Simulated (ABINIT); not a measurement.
# Electron bands of Si

Si in the hexagonal space group P6₃/mmc, a = 3.831 Å and c = 6.333 Å. The plot shows bands computed with LDA in ABINIT (a plane-wave cutoff of 327 eV). Dots are the computed points. Zero is the top of the valence band.

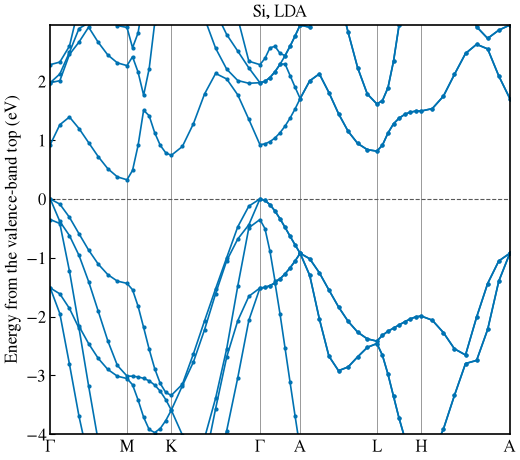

Along this path the valence-band top lies at Γ and the conduction-band bottom at M. The gap between them is 0.33 eV and indirect; the smallest vertical gap is 0.92 eV, at Γ. Gaps from LDA tend to fall short of measured ones, often by a third or more. This is not the usual form of Si, which has the space group Fd3̄m.

| point | highest filled (eV) | lowest empty (eV) | difference (eV) |
| --- | --- | --- | --- |
| Γ | 0.00 | 0.92 | 0.92 |
| M | −1.43 | 0.33 | 1.76 |
| K | −3.34 | 0.74 | 4.08 |
| A | −0.92 | 1.71 | 2.63 |
| L | −2.42 | 0.81 | 3.23 |
| H | −1.99 | 1.49 | 3.48 |

Measured cost of this study's runs, whether or not they are used above (ABINIT, LDA, Si, 4 atoms, cutoff 12 Ha), all on 4 MPI ranks of Arm Neoverse V2, shared host:

| run | k-mesh | wall time |
| --- | --- | --- |
| SCF | 6×6×4 | 3.2 s |
| bands | – | 4.4 s |

Each time is that of one step. Some steps read the files of earlier runs, which need not all be listed here.
